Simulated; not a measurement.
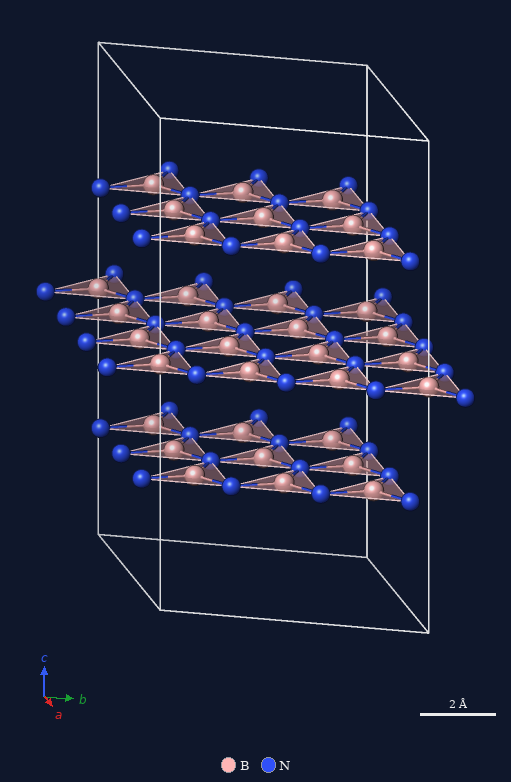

**Figure 1.** The structure (polyhedral view of the 3 × 3 repeat of the cell, with the vacuum cut short, seen slightly off an axis; polyhedra are completed across the faces of the cell).

## Run report: BN, single-point calculation

- system: BN (slab, 6 atoms in the cell)
- method: DFT, PBE, dispersion d3bj, plane waves, PAW, no spin polarisation (unnamed code)

The structure derives from a Materials Project entry.

### Log
```
Warning: basis.ecutwfc = 420 eV is below the records' recommended 1320 eV, and the density's cutoff is lower with it unless basis.ecutrho_ratio is high enough to keep the records' density cutoff: compare with a run at a higher cutoff
Warning: [file] the checks of this B dataset prove no rule for summing its radial tables, as where they were carried onto another mesh than they were made on, and Gregory's rule is taken, under which a leading mesh point left out moves its sums only by what lay on the interval it spanned. That does not make them correct, and they differ from Quantum ESPRESSO's on this file; a re-export a fraction of a mesh step off can move them. hamiltonian.pseudopotentials.radial_quadrature: simpson_from_first_knot sums it by `pw.x`'s rule; on a PAW file no value gives `pw.x`'s numbers. What more to know: hamiltonian.pseudopotentials.radial_quadrature, in the input reference
Warning: [file] the checks of this N dataset prove no rule for summing its radial tables, as where they were carried onto another mesh than they were made on, and Gregory's rule is taken, under which a leading mesh point left out moves its sums only by what lay on the interval it spanned. That does not make them correct, and they differ from Quantum ESPRESSO's on this file; a re-export a fraction of a mesh step off can move them. hamiltonian.pseudopotentials.radial_quadrature: simpson_from_first_knot sums it by `pw.x`'s rule; on a PAW file no value gives `pw.x`'s numbers. What more to know: hamiltonian.pseudopotentials.radial_quadrature, in the input reference
Engine: dft, aarch64-unknown-linux-gnu
Pseudopotentials: kind: paw
Pseudopotential: B, paw, valence charge 3, recommended cutoff 630 eV (normal), B.paw
Pseudopotential: N, paw, valence charge 5, recommended cutoff 1320 eV (normal), N.paw
Functional definition: PBE
  parameter kappa = 0.804
  parameter beta = 0.06672455060314922
  exchange = pbe_x(kappa = kappa, mu = beta*pi^2/3)
  correlation = pbe_c(beta = beta)
Crystal: 6 atoms, lattice volume = 128.784 Å³
Basis set: ecut = 420 eV, 2529 PW (Γ), exchange–correlation on 36×36×320 points (8 copies of the dense FFT grid, shifted against one another)
Bands: 18, of which v1, the nominal top of the filled ones, is band 12 counted from 1 (11 counted from 0)
Symmetry: 2 space group operations
k-points: 43 of 144 (time reversal used)
Non-local potential: B, projectors of the file, l = 0: 2, l = 1: 2
Non-local potential: N, projectors of the file, l = 0: 2, l = 1: 2
PAW form: soft (Blöchl's): semilocal exchange-correlation on the pseudo side does not see the compensation charge
PAW one-centre angular grid: B, 110 points (default); XC on 64 Gauss nodes
PAW one-centre angular grid: N, 110 points (default); XC on 64 Gauss nodes
Initial density: superposition of atomic densities (neutral atoms: chi_scale 0, normalization atom)
Initial wavefunctions: pseudopotential atomic-orbital guess
Functional: x = pbe(κ = 0.804, μ = 0.2195149727645171), c = pbe(β = 0.06672455060314922)
SCF iter   1: F=—  HF=-1630.655465 eV  |F-HF|=—  |Δ(HF+E_count)|=         —  Δρ=1.03e-1  dr2=1.39e1  ethr=3.10e-3  p=0.000 e·Å  D=9.03e-15 V/Å  ΔV_dip=-0.00 eV  dr2_dipole=9.10e-8  V_vac-E_F(+/−)=8.36/8.36 eV  ⟨swp⟩=16.7  Hψ=8546  notcnv=0
efield: sawtooth ramp at fractional position 0.9800 (placed from the atoms, in the widest stretch of the axis that holds none; the zero of the levels goes with the place), width 0.0400; the density the first Hamiltonian is built on has a dipole p = 0.000 e·Å; the dipole correction subtracts the counter field D = 9.03e-15 V/Å, which shifts the + side's vacuum level by -0.00 eV against the − side's; the planar-averaged density in the ramp window peaks in size at 2.5e-6 e/Å³
preconditioner: auto → none  [insulator: Δε(μ)=5.635 eV  Ē_g=17.110 eV  σ=0.050 eV  W_gap=1.00  n_scr=14 (ndim 8)  ℏωp=16.0 eV  f_vac=0.545  D(μ)=0.00/eV (n_scr^D=0)  ε∞_Penn≈1.9]
SCF iter   2: F=—  HF=-1626.492825 eV  |F-HF|=—  |Δ(HF+E_count)|=    4.16e0  Δρ=4.59e-2  dr2=1.46e0  ethr=3.10e-3  p=0.000 e·Å  D=2.53e-4 V/Å  ΔV_dip=-0.01 eV  dr2_dipole=1.79e-7  V_vac-E_F(+/−)=4.33/4.33 eV  ⟨swp⟩=4.9  Hψ=2594  notcnv=0  defer=59
SCF iter   3: F=—  HF=-1626.123519 eV  |F-HF|=—  |Δ(HF+E_count)|=   3.69e-1  Δρ=1.52e-2  dr2=1.75e-1  ethr=3.10e-3  p=-0.000 e·Å  D=-5.86e-5 V/Å  ΔV_dip=0.00 eV  dr2_dipole=1.89e-8  V_vac-E_F(+/−)=4.33/4.33 eV  ⟨swp⟩=2.2  Hψ=1651  notcnv=0  defer=59
SCF iter   4: F=—  HF=-1626.116203 eV  |F-HF|=—  |Δ(HF+E_count)|=   7.32e-3  Δρ=5.62e-3  dr2=2.44e-2  ethr=7.30e-4  p=0.000 e·Å  D=1.27e-4 V/Å  ΔV_dip=-0.00 eV  dr2_dipole=5.29e-8  V_vac-E_F(+/−)=3.92/3.92 eV  ⟨swp⟩=3.7  Hψ=1319  notcnv=0  defer=59
SCF iter   5: F=—  HF=-1626.117529 eV  |F-HF|=—  |Δ(HF+E_count)|=   1.33e-3  Δρ=9.55e-4  dr2=1.88e-3  ethr=1.02e-4  p=-0.000 e·Å  D=-2.61e-4 V/Å  ΔV_dip=0.01 eV  dr2_dipole=2.39e-7  V_vac-E_F(+/−)=3.90/3.89 eV  ⟨swp⟩=3.5  Hψ=1449  notcnv=0  defer=59
SCF iter   6: F=—  HF=-1626.117296 eV  |F-HF|=—  |Δ(HF+E_count)|=   2.33e-4  Δρ=1.63e-4  dr2=2.11e-5  ethr=7.82e-6  p=-0.000 e·Å  D=-4.48e-6 V/Å  ΔV_dip=0.00 eV  dr2_dipole=8.48e-12  V_vac-E_F(+/−)=3.79/3.79 eV  ⟨swp⟩=2.7  Hψ=1189  notcnv=0  defer=60
SCF iter   7: F=—  HF=-1626.112654 eV  |F-HF|=—  |Δ(HF+E_count)|=   4.64e-3  Δρ=5.63e-5  dr2=3.01e-6  ethr=8.80e-8  p=-0.000 e·Å  D=-1.77e-5 V/Å  ΔV_dip=0.00 eV  dr2_dipole=1.05e-9  V_vac-E_F(+/−)=3.80/3.80 eV  ⟨swp⟩=2.1  Hψ=1448  notcnv=0  defer=59
SCF iter   8: F=—  HF=-1626.112654 eV  |F-HF|=—  |Δ(HF+E_count)|=   5.35e-8  Δρ=9.95e-6  dr2=1.19e-7  ethr=1.25e-8  p=0.000 e·Å  D=2.71e-5 V/Å  ΔV_dip=-0.00 eV  dr2_dipole=2.60e-9  V_vac-E_F(+/−)=3.79/3.79 eV  ⟨swp⟩=2.0  Hψ=1204  notcnv=0  defer=59
SCF iter   9: F=-1626.112654 eV  HF=-1626.112654 eV  |F-HF|=3.38e-8  |Δ(HF+E_count)|=   7.59e-9  Δρ=5.38e-6  dr2=3.82e-8  ethr=4.17e-10  p=-0.000 e·Å  D=-3.17e-5 V/Å  ΔV_dip=0.00 eV  dr2_dipole=3.67e-9  V_vac-E_F(+/−)=3.79/3.79 eV  ⟨swp⟩=17.3  Hψ=6507  notcnv=0
SCF 1 converged in 9 iterations: F = -1626.112654 eV  dr2 = 3.82e-8
  greatest PAW one-centre occupation: 0.412 electrons in one spin orbital (limit 2), on the N atom at site 3 (counted from 0), in its partial waves of l = 0
```

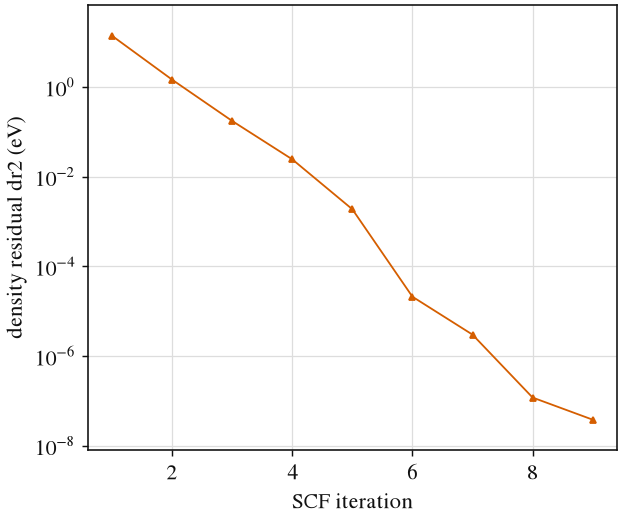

**Figure 2.** Convergence of the self-consistent field: density residual dr2 against the SCF iteration. The residual falls at every step.

```
SCF converged after 9 iterations
Free energy (F): -1626.112654 eV
Harris-Foulkes:  -1626.112654 eV  (|F-HF|=3.38e-8)
Internal energy: -1626.112654 eV  (E = F + TS)
E sigma→0 (E₀):  -1626.112654 eV
Fermi energy:    0.669365 eV
Dipole field:    D = 0.000070 V/Å  (p = 0.000050 e·Å, saw-weighted, corrected)
Work function:   Φ+ = 3.7928 eV   Φ− = 3.7946 eV
Levels:          The Fermi level and band energies are counted from a zero that moves with the ramp; work functions are not
--- Per-component energies (eV) ---
  E_band       = -205.401003
  E_kinetic    = 639.293442
  E_local      = -14552.994667  (includes V_loc(G=0)·N_el)
  E_nonlocal   = 127.823822
  E_hartree    = 6996.786851
  E_xc         = -316.561773
  E_vxc        = -380.291659  (∫ρ·V_xc dr)
  E_paw        = -580.691178  (= ΣΔE_a)
  E_vpaw       = -32.807674  (= ΣTr[D̂ρ^β])
  E_aug_tail   = -0.001833  (compensation charges beyond the density's cutoff)
  E_efield     = 0.000000  (sawtooth field / dipole correction)
  E_vefield    = 0.000000  (∫n·V_field dr)
  E_ewald      = 6060.934072
  E_disp       = -0.701390  (pairwise vdW)
  E_smearing   = -0.000000  (= −TS)
  E_closure    = 0.000000  (closes the sum)
  Σ components = -1626.112654   (vs F -1626.112654, Δ=0.00e0)
--- Forces (eV/Å), atoms counted from 1 ---
  atom   1  B      0.00681791     0.00394156     0.01294983
  atom   2  N     -0.00674269    -0.00389808    -0.01452729
  atom   3  B     -0.00020938    -0.00012105     0.00002715
  atom   4  N      0.00007586     0.00004386    -0.00011520
  atom   5  B      0.00681844     0.00394187    -0.01291810
  atom   6  N     -0.00674076    -0.00389696     0.01426803
  max |Σ_I F_I| component: 3.16e-4 eV/Å
--- Band table (eV; the first three rows and the last of 43) ---
  k-point 0: bands = ["-19.2368", "-19.1302", "-19.0403", "-7.3444", "-6.6666", "-5.9028", "-2.7561", "-2.7224", "-2.7158", "-2.7081", "-2.6974", "-2.6926", "3.4395", "3.7273", "4.4346", "5.2728", "5.4237", "7.0365"]
  k-point 1: bands = ["-19.1017", "-18.9972", "-18.9078", "-7.1571", "-6.4835", "-5.7302", "-3.2948", "-3.2806", "-3.2787", "-2.9729", "-2.9581", "-2.9558", "3.6738", "3.9477", "4.6603", "5.4845", "5.6450", "7.2319"]
  k-point 2: bands = ["-18.7056", "-18.6060", "-18.5223", "-6.6113", "-5.9595", "-5.2362", "-4.7205", "-4.7048", "-4.6922", "-3.6140", "-3.5994", "-3.5974", "4.3343", "4.5849", "5.3161", "6.0452", "6.2803", "7.6489"]
  k-point 42: bands = ["-16.1175", "-16.0577", "-16.0108", "-10.4063", "-10.3047", "-10.2156", "-5.5820", "-5.5539", "-5.5344", "-2.7397", "-2.3052", "-1.8620", "2.6354", "3.3754", "4.2473", "8.1469", "8.3560", "8.4499"]
```

The run was set up as follows.

### Input file
```yaml
crystal:
  lattice:
    - [2.5051851808, 0.0, 0.0]
    - [1.2500915904, 2.17099604, 0.0]
    - [0.0, 0.0, 23.6789643053]
  atoms:
    - { symbol: B, position: [0.4998931263, 0.4998931263, 0.3589684029] }
    - { symbol: "N", position: [0.8334068837, 0.8334068837, 0.3589684029] }
    - { symbol: B, position: [0.9998931263, 0.9998931263, 0.5] }
    - { symbol: "N", position: [0.3334068837, 0.3334068837, 0.5] }
    - { symbol: B, position: [0.4998931263, 0.4998931263, 0.6410315971] }
    - { symbol: "N", position: [0.8334068837, 0.8334068837, 0.6410315971] }
basis:
  ecutwfc: 420
kpoints:
  mp_grid: { grid: [12, 12, 1] }
hamiltonian:
  xc: pbe
  dispersion: d3bj
  pseudopotentials: { kind: paw, source: jth }
scf:
  occupations: { method: gaussian, width: 0.05 }
output:
  forces: true
  eigenvalues: true
efield:
  axis: 3
  dipole_correction: true
  ramp_width: 0.04
```

Command:
```bash
dft run input.yaml --threads 1 --pin off --max-ram 2560MiB --backend cpu --events-out ev --progress --plain --runs-dir out
```

### Results in brief

```tsv
quantity	value
outcome	converged
electrons treated	24
free energy	−1626.1127 eV
Fermi energy	0.669 eV
gap on the k-point mesh	3.93 eV
largest force (length of the vector)	0.016 eV/Å
hardware	1 thread of Arm Neoverse V2, 24 GiB of memory available, shared host
wall time	13 s
peak memory	0.38 GiB
```

### Remarks

Settings chosen away from the usual ones: hamiltonian.pseudopotentials set to {"kind": "paw", "source": "jth"}. These settings are looser than, or depart from, a standard set-up, so the numbers are not reference values for this system. Notes on the run: the cutoff is below the recommended one.
